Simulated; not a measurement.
In doubt: masses and optical values from hybrid runs of this build are listed as unsure (in some of the runs), which bears on the screening that GW takes from such a start.

NaNbO3 (Lueshite), computed twice by G0W0.

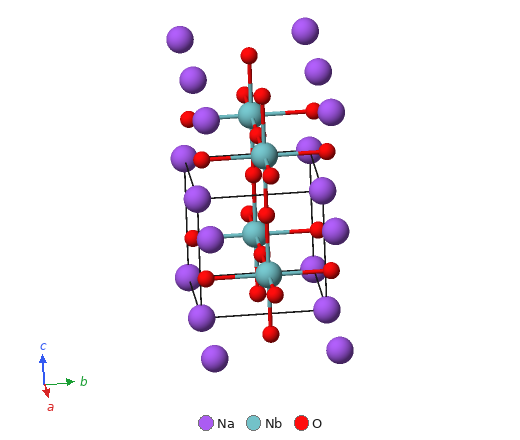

The structure (sodium purple, niobium teal, oxygen red). 2×1×2 cells are drawn. Some periodic images of atoms are drawn too.

The database entry behind the starting cell is an old determination (1925), so it need not match the best structure at ambient conditions.

```xyz
5
Lattice="3.9060 0.0000 0.0000 0.0000 3.9060 0.0000 0.0000 0.0000 3.9060" Properties=species:S:1:pos:R:3 pbc="T T T"
Na    0.0000    0.0000    0.0000
Nb    1.9530    1.9530    1.9530
O     1.9530    1.9530    0.0000
O     0.0000    1.9530    1.9530
O     1.9530    0.0000    1.9530
```

The cell and positions come from the Crystallography Open Database and are kept as given unless a step says otherwise. PAW set soft_1, made with PBE.

The first (start LDA, 4×4×4 mesh, 472 empty bands, screening to 230 eV, plasmon pole; 1 × NVIDIA H100 80GB HBM3 (shared by 6 runs) with 3 threads of AMD EPYC 7R13 (Zen 3), shared host) gave, on its mesh: starting gap 1.66 eV, G0W0 gap 2.99 eV, RPA ε∞ (mean) 6.77, 30 s.

The second changes start from LDA to PBE0 and frequency model from plasmon pole to contour deformation. What does it give?

It gave: starting gap 3.80 eV, G0W0 gap 3.67 eV, RPA ε∞ (mean) 4.13, 41 s. The G0W0 gap moves by +0.68 eV, +2.15 eV from the start and −1.47 eV from the correction. Σc changes by −0.66 eV at the valence top and +0.30 eV at the conduction bottom, and Σx − Vxc between them by −2.43 eV.

Limits: not at the basis limit; no spin-orbit coupling; coarse k mesh.

[Paths, hosts, dates, memory and timing lines, banners, echoed tables and standing remarks are left out of the program output.]

[Logs are printed without paths, hosts, clocks, repeated set-up lines and the standing remarks that a program may print on its own settings, such as how far it seeks lower states.]

[Runs of the session that timed out or met a known fault of the program may be left out.]

[Cells called generated may have been cut or substituted from an entry of the Crystallography Open Database or the Materials Project.]

[Hosts, paths, dates, database ids (printed as entryN), source tags and the programs' standing remarks are cut or masked in the printed files.]
